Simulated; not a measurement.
Rh: single-point calculation

- system: Rh (1 atom in the cell)
- method: DFT, PBE, all-electron LAPW, scalar-relativistic, no spin polarisation

The structure derives from an entry of the Crystallography Open Database. Its volume is 0.94 times that of the source entry. It belongs to a series of runs on one base structure; here: volume scaled by 0.9405. Figures and captions count atoms from 1; the log counts them from 0 in places.

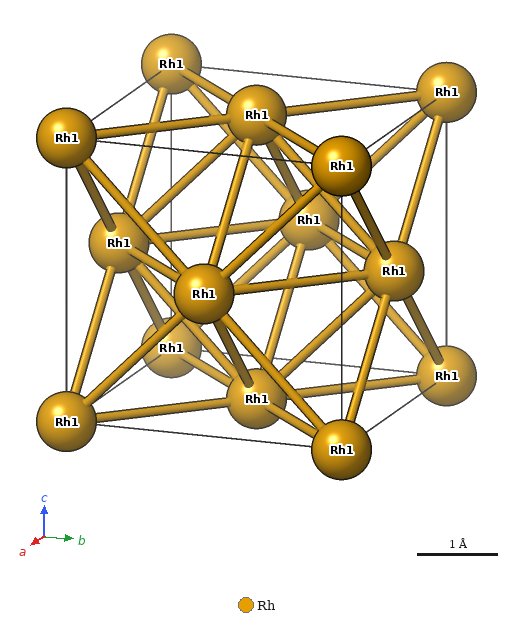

Figure 1. The structure (ball-and-stick view of the cell 4 times as large as that of the calculation, set on its symmetry axes, seen slightly off an axis; atoms are numbered from 1 in the order of the input). Near neighbours in the crystal (not all of them lie inside the picture): Rh has 12 Rh at 2.63 Å.

### Input file
```yaml
crystal:
  lattice:
    - [0.0, 1.8630621781, 1.8630621781]
    - [1.8630621781, 0.0, 1.8630621781]
    - [1.8630621781, 1.8630621781, 0.0]
  atoms:
    - { symbol: Rh, position: [0.0, 0.0, 0.0] }
kpoints:
  mp_grid: { grid: [16, 16, 16] }
scf:
  occupations: { method: fermi_dirac, width: 0.08 }
hamiltonian:
  xc: pbe
  pseudopotentials: { kind: all_electron, lapw: { basis_error: 0.001 } }
output:
  forces: true
  stress: true
  eigenvalues: true
```

Run on 1 thread of Intel Xeon (Sapphire Rapids), 64 GiB of memory available, shared host.

Command:
```bash
dft run input.yaml --threads 1 --pin off --max-ram 3072MiB --backend cpu --events-out ev --progress --plain --runs-dir out
```

### Output
```
LAPW: plane waves up to 8.717 Å⁻¹, error target 1.0e-3 eV per atom; small_component_spin mean_spin; Rh in spheres of 1.317 Å, 27 of its electrons in bands, Dirac shells [] (how accurate: hamiltonian.pseudopotentials.lapw.basis_error, Limitations)
Engine: dft, x86_64-unknown-linux-gnu
Pseudopotentials: kind: all_electron
Pseudopotential: Rh, LAPW, valence charge 27, lapw/all_electron/scalar/gaussian/Rh, Koelling and Harmon's equation, gaussian nucleus
Functional definition: PBE
  parameter kappa = 0.804
  parameter beta = 0.06672455060314922
  exchange = pbe_x(kappa = kappa, mu = beta*pi^2/3)
  correlation = pbe_c(beta = beta)
Crystal: 1 atoms, lattice volume = 12.933 Å³
Basis set: ecut = 289.49819282109684 eV, 137 PW (Γ), exchange–correlation at level 2
Bands: 18, of which v1, the nominal top of the filled ones, is band 14 counted from 1 (13 counted from 0)
Symmetry: 48 space group operations
Space group: Fm-3m (ITA 225), of the structure as read, at distance tolerance 2.3e-5 Å
k-points: 145 of 4096
Non-local potential: Rh, projectors of the file, none
Initial density: superposition of atomic densities (chi_scale 0.1, normalization cell)
Initial wavefunctions: plane waves of lowest kinetic energy (no species holds an atomic orbital)
Functional: x = pbe(κ = 0.804, μ = 0.2195149727645171), c = pbe(β = 0.06672455060314922)
iter 1 solved again at ethr=3.52e-4 eV; its pass at ethr=1.00e-1 eV (dr2=9.50e-2 eV) is discarded
SCF iter   1: F=—  HF=-130187.672007 eV  |F-HF|=—  |Δ(HF+E_count)|=         —  Δρ=3.91e-2  dr2=9.55e-2  ethr=3.52e-4  ⟨swp⟩=3.0  Hψ=17112  notcnv=0
preconditioner: auto → none  [metal: Δε(μ)=0.017 eV  Ē_g=14.499 eV  σ=0.080 eV  W_gap=0.05  n_scr=8 (ndim 8)  ℏωp=31.0 eV  f_vac=0.000  D(μ)=1.23/eV (n_scr^D=14)  sad-step TF]
iter 2 solved again at ethr=1.54e-5 eV; its pass at ethr=3.52e-4 eV (dr2=4.16e-3 eV) is discarded
SCF iter   2: F=—  HF=-130187.257408 eV  |F-HF|=—  |Δ(HF+E_count)|=   4.15e-1  Δρ=6.63e-3  dr2=4.16e-3  ethr=1.54e-5  ⟨swp⟩=2.0  Hψ=13111  notcnv=0
SCF iter   3: F=—  HF=-130187.228857 eV  |F-HF|=—  |Δ(HF+E_count)|=         —  Δρ=6.51e-3  dr2=3.24e-3  ethr=1.54e-5  ⟨swp⟩=2.0  Hψ=7273  notcnv=0
the basis was enlarged: its passes take 421.3 KiB over the memory plan, 1 of 1 planned eigensolver slots
SCF iter   4: F=—  HF=-130187.227386 eV  |F-HF|=—  |Δ(HF+E_count)|=   1.47e-3  Δρ=9.51e-4  dr2=7.24e-5  ethr=1.20e-5  ⟨swp⟩=2.0  Hψ=7267  notcnv=0
SCF iter   5: F=—  HF=-130187.227384 eV  |F-HF|=—  |Δ(HF+E_count)|=   1.99e-6  Δρ=9.24e-5  dr2=6.36e-7  ethr=2.68e-7  ⟨swp⟩=2.0  Hψ=7274  notcnv=0
SCF iter   6: F=-130187.227385 eV  HF=-130187.227385 eV  |F-HF|=1.22e-9  |Δ(HF+E_count)|=   5.32e-7  Δρ=1.80e-6  dr2=1.48e-10  ethr=2.36e-9  ⟨swp⟩=2.4  Hψ=7351  notcnv=0
SCF 1 converged in 6 iterations: F = -130187.227385 eV  dr2 = 1.48e-10
SCF converged after 6 iterations
Free energy (F): -130187.227385 eV
Harris-Foulkes:  -130187.227385 eV  (|F-HF|=1.22e-9)
Internal energy: -130187.200464 eV  (E = F + TS)
E sigma→0 (E₀):  -130187.213924 eV
Entropy (-TS):   -0.026921 eV (-26.921 meV/atom)
Fermi energy:    26.523981 eV
--- Per-component energies (eV) ---
  E_band       = -2723.695172
  E_kinetic    = 135626.015112
  E_xc         = -3781.704864
  E_electrostatic = -262031.510711  (all electrons and nuclei)
  E_smearing   = -0.026921  (= −TS)
  E_closure    = 0.000000  (closes the sum)
  E_atoms      = -130180.026586  (free atoms, spherical and without spin; not in F)
  Σ components = -130187.227385   (vs F -130187.227385, Δ=0.00e0)
  Basis errors (estimates in eV, not in F): energy 1.9e-4 per atom: plane waves 1.6e-4 (1.2e-4 summed), levels above the bands 2.9e-110, relativity 6.5e-8, radial functions 3.1e-5, core shells 5.8e-7; eigenvalues (radial functions only) 5.8e-6; not estimated: angular momenta, meshes, grids; target (lapw.basis_error) 1.0e-3; muffin-tin radii Rh 1.317 Å
--- Forces (eV/Å), atoms counted from 1 ---
  atom   1  Rh    -0.00000000    -0.00000000    -0.00000000
  max |Σ_I F_I| component: 5.92e-31 eV/Å
--- Stress (GPa, compression-positive) ---
       26.465020       0.000000       0.000000
        0.000000      26.465020      -0.000000
        0.000000      -0.000000      26.465020
  P = ⅓ Tr σ = 26.4650 GPa (264.650 kbar)
--- Band table (eV; the first three rows and the last of 145) ---
  k-point 0: bands = ["-270.4903", "-270.4903", "-270.4903", "-270.4641", "-270.4641", "-52.5493", "-19.9255", "-19.9255", "-19.9255", "18.1174", "23.1467", "23.1467", "23.1467", "25.4456", "25.4456", "42.2320", "47.9036", "47.9036"]
  k-point 1: bands = ["-270.4903", "-270.4903", "-270.4903", "-270.4641", "-270.4641", "-52.5438", "-19.9612", "-19.9302", "-19.9302", "18.2841", "23.0691", "23.2138", "23.2138", "25.4064", "25.4064", "42.4857", "47.1014", "48.1561"]
  k-point 2: bands = ["-270.4903", "-270.4903", "-270.4903", "-270.4641", "-270.4641", "-52.5279", "-20.0624", "-19.9437", "-19.9437", "18.7529", "22.8879", "23.3812", "23.3812", "25.3313", "25.3313", "43.1526", "45.4773", "48.8866"]
  k-point 144: bands = ["-270.4903", "-270.4903", "-270.4903", "-270.4641", "-270.4641", "-52.3534", "-20.5202", "-20.5202", "-20.2663", "21.0142", "22.3693", "22.3693", "25.1872", "27.6415", "36.6239", "36.6239", "38.3606", "39.7786"]
```

### Key numbers

| quantity | value |
| --- | --- |
| outcome | converged |
| space group (tolerance 0.01 Å) | Fm-3m (225) |
| electrons in bands (core shells apart) | 27 |
| free energy | −130187.2274 eV |
| Fermi energy | 26.524 eV |
| pressure | 26.47 GPa |
| largest force (length of the vector) | under 0.001 eV/Å |
| wall time | 8.1 s |
| peak memory | 0.36 GiB |

The cell is under a pressure of 26 GPa at this level, so it is not at its equilibrium volume.
